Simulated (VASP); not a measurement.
## CsAu: the relaxed cell at several levels

Aim: relax CsAu at several levels and hold each cell against experiment. The levels: PBEsol, LDA, PBE, r2SCAN and PBEsol + D3(BJ). The start is a cell from a database of measured crystal structures.

Program: VASP 6.6.1. Level of theory: PBEsol; plane waves and PAW (Cs_sv, Au), in the first sound run; inputs show where later runs differ. Results are calculated unless marked as measured.

## 1. Starting point

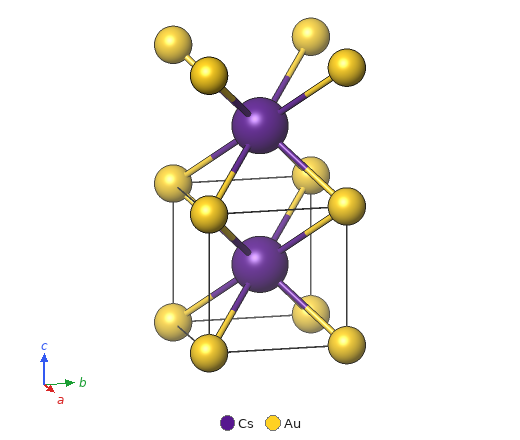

The starting structure, seen slightly off an axis (caesium purple, gold yellow). 1×1×2 cells are drawn. Some periodic images of atoms are drawn too.

## 2. Relaxation with PBEsol

The start need not lie at this functional's minimum. ISIF = 3 frees volume, shape and positions, and EDIFFG sets the threshold on forces and stress at which the search stops. PBEsol restores the gradient expansion of exchange and is tuned for the cells of solids.

Contents of INCAR:

```
SYSTEM = CsAu
PREC = Accurate
ENCUT = 520
EDIFF = 1E-06
NELM = 100
ISMEAR = -1
SIGMA = 0.05
LREAL = .FALSE.
ALGO = Normal
GGA = PS
NBANDS = 16
LASPH = .TRUE.
LORBIT = 11
LWAVE = .FALSE.
LCHARG = .FALSE.
KPAR = 2
IBRION = 2
NSW = 60
ISIF = 3
EDIFFG = -0.01
```

Contents of POSCAR:

```
CsAu
1.0
    4.2580000000      0.0000000000      0.0000000000
    0.0000000000      4.2580000000      0.0000000000
    0.0000000000      0.0000000000      4.2580000000
Cs Au
1 1
Direct
    0.5000000000      0.5000000000      0.5000000000
    0.0000000000      0.0000000000      0.0000000000
```

Contents of KPOINTS:

```
Automatic mesh
0
Gamma
5 5 5
0 0 0
```

Potentials, in the order of the species: Cs_sv and Au (PBE family, release 64).

Command:

```bash
$ mpirun -np 2 vasp_std
```

Log:

```text
[banner, memory and clock lines left out]
running    2 mpi-ranks, on    1 nodes
 distrk:  each k-point on    1 cores,    2 groups
 distr:  one band on    1 cores,    1 groups

 POSCAR found type information on POSCAR CsAu
 POSCAR found :  2 types and       2 ions
|                                                                             |
|               ----> ADVICE to this user running VASP <----                  |
|                                                                             |
|     You enforced a specific xc type in the INCAR file but a different       |
|     [... a line on the potential file left out ...]
|     I HOPE YOU KNOW WHAT YOU ARE DOING!                                     |
|                                                                             |

 LDA part: xc-table for (Slater+PW92), standard interpolation
 POSCAR, INCAR and KPOINTS ok, starting setup
 FFT: planning ... GRIDC
 FFT: planning ... GRID_SOFT
 FFT: planning ... GRID
 WAVECAR not read
 entering main loop
       N       E                     dE             d eps       ncg     rms          rms(c)
DAV:   1     0.110190909677E+03    0.11019E+03   -0.89339E+03   328   0.107E+03
DAV:   2    -0.467839820906E-01   -0.11024E+03   -0.10326E+03   416   0.201E+02
DAV:   3    -0.528290902489E+01   -0.52361E+01   -0.52273E+01   384   0.463E+01
DAV:   4    -0.532175771031E+01   -0.38849E-01   -0.38846E-01   392   0.440E+00
DAV:   5    -0.532209129848E+01   -0.33359E-03   -0.33359E-03   400   0.394E-01    0.247E+00
DAV:   6    -0.522694065461E+01    0.95151E-01   -0.23727E-01   336   0.343E+00    0.836E-01
DAV:   7    -0.520528728060E+01    0.21653E-01   -0.21433E-02   376   0.949E-01    0.437E-01
DAV:   8    -0.520121065437E+01    0.40766E-02   -0.13917E-02   384   0.793E-01    0.177E-01
DAV:   9    -0.520144920820E+01   -0.23855E-03   -0.95896E-04   360   0.189E-01    0.153E-02
DAV:  10    -0.520145896417E+01   -0.97560E-05   -0.14212E-05   400   0.251E-02    0.998E-03
DAV:  11    -0.520146289945E+01   -0.39353E-05   -0.63462E-06   368   0.162E-02    0.143E-03
DAV:  12    -0.520146311265E+01   -0.21320E-06   -0.35292E-07   224   0.358E-03
   1 F= -.52014631E+01 E0= -.52014631E+01  d E =-.520146E+01
 curvature:   0.00 expect dE= 0.000E+00 dE for cont linesearch  0.000E+00
 trial: gam= 0.00000 g(F)=  0.000E+00 g(S)=  0.121E-01 ort = 0.000E+00 (trialstep = 0.100E+01)
 search vector abs. value=  0.121E-01
 bond charge predicted
       N       E                     dE             d eps       ncg     rms          rms(c)
DAV:   1    -0.541310213067E+01   -0.21164E+00   -0.33193E+00   320   0.135E+01    0.266E+00
DAV:   2    -0.522426708982E+01    0.18884E+00   -0.74471E-01   320   0.587E+00    0.759E-01
DAV:   3    -0.521418032093E+01    0.10087E-01   -0.21135E-02   336   0.885E-01    0.416E-01
DAV:   4    -0.521111813115E+01    0.30622E-02   -0.11609E-02   336   0.494E-01    0.941E-02
DAV:   5    -0.521119587266E+01   -0.77742E-04   -0.80142E-04   336   0.203E-01    0.667E-02
DAV:   6    -0.521118049170E+01    0.15381E-04   -0.10374E-04   352   0.678E-02    0.125E-02
DAV:   7    -0.521117577956E+01    0.47121E-05   -0.15672E-05   360   0.260E-02    0.495E-03
DAV:   8    -0.521117588320E+01   -0.10364E-06   -0.10845E-06   240   0.758E-03
   2 F= -.52111759E+01 E0= -.52111759E+01  d E =-.971277E-02
[...]
3 F= -.52155131E+01 E0= -.52155131E+01  d E =-.140500E-01
 curvature:  -1.09 expect dE=-0.161E-03 dE for cont linesearch -0.161E-03
 ZBRENT: extrapolating
 opt :   2.2240  next Energy=    -5.215671 (dE=-0.142E-01)
 bond charge predicted
       N       E                     dE             d eps       ncg     rms          rms(c)
DAV:   1    -0.522698600307E+01   -0.11473E-01   -0.18805E-01   320   0.323E+00    0.650E-01
DAV:   2    -0.521642776306E+01    0.10558E-01   -0.38194E-02   320   0.134E+00    0.188E-01
DAV:   3    -0.521584807098E+01    0.57969E-03   -0.11403E-03   336   0.199E-01    0.114E-01
DAV:   4    -0.521568479850E+01    0.16327E-03   -0.63673E-04   336   0.117E-01    0.241E-02
DAV:   5    -0.521569272290E+01   -0.79244E-05   -0.55795E-05   336   0.552E-02    0.167E-02
DAV:   6    -0.521569007482E+01    0.26481E-05   -0.93460E-06   328   0.215E-02    0.367E-03
DAV:   7    -0.521568963326E+01    0.44156E-06   -0.18997E-06   256   0.860E-03
   4 F= -.52156896E+01 E0= -.52156896E+01  d E =-.142265E-01
 curvature:  -1.07 expect dE=-0.253E-06 dE for cont linesearch -0.253E-06
 trial: gam=-0.00439 g(F)=  0.191E-66 g(S)=  0.237E-06 ort = 0.536E-04 (trialstep = 0.124E+01)
 search vector abs. value=  0.105E-09
 reached required accuracy - stopping structural energy minimisation
```

It took 31 s on 2 MPI ranks of AMD EPYC 7R43, shared host; peak memory 0.28 GiB.

The logs omit lines about the potential files and the build; timing stands in the text.

From OUTCAR (step 2):

```text
ion  position               nearest neighbor table
   1  0.500  0.500  0.500-
   2  0.000  0.000  0.000-

  LATTYP: Found a simple cubic cell.
 ALAT       =     4.2580000000

 Subroutine GETGRP returns: Found 48 space group operations
 (whereof 48 operations were pure point group operations)

The static configuration has the point symmetry O_h .

 Found     10 irreducible k-points:

   k-points           NKPTS =     10   k-points in BZ     NKDIM =     10   number of bands    NBANDS=     16

   dimension x,y,z NGX =    32 NGY =   32 NGZ =   32
   dimension x,y,z NGXF=    64 NGYF=   64 NGZF=   64

   ENCUT  =  520.0 eV  38.22 Ry    6.18 a.u.   7.92  7.92  7.92*2*pi/ulx,y,z

   NELECT =      20.0000    total number of electrons

 k-points in reciprocal lattice and weights: Automatic mesh
   0.00000000  0.00000000  0.00000000       0.008
   0.20000000  0.00000000  0.00000000       0.048
   0.40000000  0.00000000  0.00000000       0.048
   0.20000000  0.20000000  0.00000000       0.096
   0.40000000  0.20000000  0.00000000       0.192
   0.40000000  0.40000000  0.00000000       0.096
   0.20000000  0.20000000  0.20000000       0.064
   0.40000000  0.20000000  0.20000000       0.192
   0.40000000  0.40000000  0.20000000       0.192
   0.40000000  0.40000000  0.40000000       0.064

 average (electrostatic) potential at core
       1 -48.4673       2 -69.3185

 E-fermi :   2.6185

 k-point     1 :       0.0000    0.0000    0.0000
  band No.  band energies     occupation
    ...
      6      -0.4272      2.00000
      7      -0.4272      2.00000
      8       0.0607      2.00000
      9       0.0607      2.00000
     10       0.0607      2.00000
     11       6.2760      0.00000
     12       6.2760      0.00000
     13       9.0851      0.00000
     14       9.0851      0.00000
     15       9.0851      0.00000
    ...

 k-point     2 :       0.2000    0.0000    0.0000
  band No.  band energies     occupation
    ...
      6      -0.3629      2.00000
      7      -0.2401      2.00000
      8       0.0742      2.00000
      9       0.0742      2.00000
     10       0.0748      2.00000
     11       5.7937      0.00000
     12       6.2480      0.00000
     13       7.9392      0.00000
     14       7.9392      0.00000
     15       8.4875      0.00000
    ...

 k-point     3 :       0.4000    0.0000    0.0000
  band No.  band energies     occupation
    ...
      6       0.0144      2.00000
      7       0.0978      2.00000
      8       0.1024      2.00000
      9       0.1024      2.00000
     10       0.9986      2.00000
     11       3.6859      0.00000
     12       6.1974      0.00000
     13       6.8938      0.00000
     14       6.8938      0.00000
     15      10.6316      0.00000
    ...

  Total       -0.0018081     -0.0018081     -0.0018081      0.0000000      0.0000000     -0.0000000
  in kB       -0.0401114     -0.0401114     -0.0401114      0.0000000      0.0000000     -0.0000000
  external PRESSURE =      -0.0401114 kB  Pullay stress =       0.0000000 kB

  energy-cutoff  :      520.00
  volume of cell :       72.22
      direct lattice vectors                 reciprocal lattice vectors
     4.164410309 -0.000000000  0.000000000     0.240130037  0.000000000  0.000000000
    -0.000000000  4.164410309 -0.000000000     0.000000000  0.240130037 -0.000000000
    -0.000000000  0.000000000  4.164410309    -0.000000000  0.000000000  0.240130037

 POSITION                                       TOTAL-FORCE (eV/Angst)
 -----------------------------------------------------------------------------------
      2.08221      2.08221      2.08221        -0.000000      0.000000      0.000000
      0.00000      0.00000      0.00000         0.000000     -0.000000      0.000000
 -----------------------------------------------------------------------------------
    total drift:                                0.000000      0.000000     -0.000000

  FREE ENERGIE OF THE ION-ELECTRON SYSTEM (eV)
  ---------------------------------------------------
  free  energy   TOTEN  =        -5.2156896333 eV

  energy  without entropy=       -5.2156896331  energy(sigma->0) =       -5.21568963

 reached required accuracy - stopping structural energy minimisation

 total charge
# of ion       s       p       d       tot
------------------------------------------
    1        1.849   4.653   0.058   6.560
    2        0.822   0.023   8.806   9.651
--------------------------------------------------
tot          2.671   4.676   8.864  16.211

[... 3 further parts left out ...]
```

The gap is read on the k-mesh alone, so it is an upper bound where the band edges lie off the mesh. The PAW data sets were made with PBE, which is usual practice but a small mismatch for other functionals. The run keeps the 48 symmetry operations of its start, so it cannot find a distortion of lower symmetry.

Step by step:

| step | energy less that of the first step (eV) | largest force (eV/Å) | pressure (GPa) | volume (Å³) |
| --- | --- | --- | --- | --- |
| 1 | 0.0000 | 0.0000 | -0.85 | 77.20 |
| 2 | -0.0097 | 0.0000 | -0.50 | 74.93 |
| 3 | -0.0140 | 0.0000 | -0.10 | 72.74 |
| 4 | -0.0142 | 0.0000 | 0.00 | 72.22 |

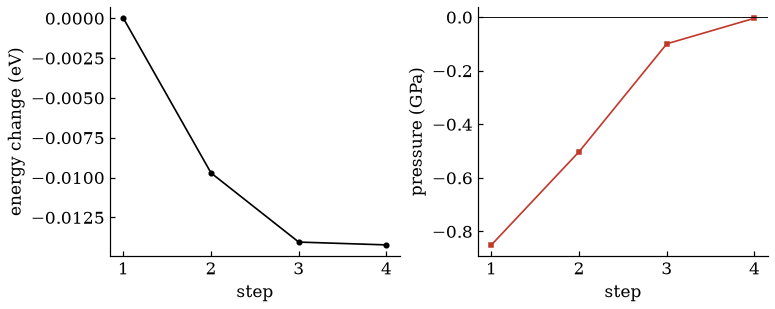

Energy and pressure along the relaxation.

| conventional cell, symmetrised | before | after | change |
| --- | --- | --- | --- |
| a (Å) | 4.258 | 4.164 | -2.2 % |
| b (Å) | 4.258 | 4.164 | -2.2 % |
| c (Å) | 4.258 | 4.164 | -2.2 % |
| volume (Å³/atom) | 38.60 | 36.11 | -6.5 % |

Final coordinates:

```
Cs Au
1.0
     4.16441    0.00000    0.00000
     0.00000    4.16441    0.00000
     0.00000    0.00000    4.16441
Cs Au
1 1
Direct
  0.50000 0.50000 0.50000
  0.00000 0.00000 0.00000
```

A gap read on the k-mesh alone can miss the band edges.

This step gave:

```
electrons                       : 20
bands                           : 16
irreducible k-points            : 10
symmetry operations             : 48
free energy (TOTEN)             : -5.216 eV
Fermi energy                    : 2.619 eV
pressure                        : -0.004011 GPa
metallic                        : no
valence top at k                : 0.4, 0.4, 0.4
conduction bottom at k          : 0.4, 0, 0
least direct gap at k           : 0.4, 0.4, 0.4
SCF cycles over all ionic steps : 35
gap on the k-mesh               : 2.121 eV
least direct gap on the k-mesh  : 2.492 eV
```

It ends with forces that vanish by symmetry and a pressure of 0.00 GPa. The volume lies -6.5 % from that of the database's start, which holds the thermal and zero-point expansion of its experiment. The conventional cell has a = 4.164 Å.

(Part 1 of 3 ends here.)

[Lines on the potential files, build, host, timing and source positions are cut from VASP's logs without a mark.]

[Logs are printed without paths, hosts, clocks, repeated set-up lines and the standing remarks that a program may print on its own settings, such as how far it seeks lower states.]

[Hosts, paths, dates, database ids (printed as entryN), source tags and the programs' standing remarks are cut or masked in the printed files.]

[A measured line is paired with the nearest computed mode of its activity, which favours agreement.]

[In band tables of VASP the shares of atoms and orbitals are scaled to a sum of 1 inside the atoms' spheres.]
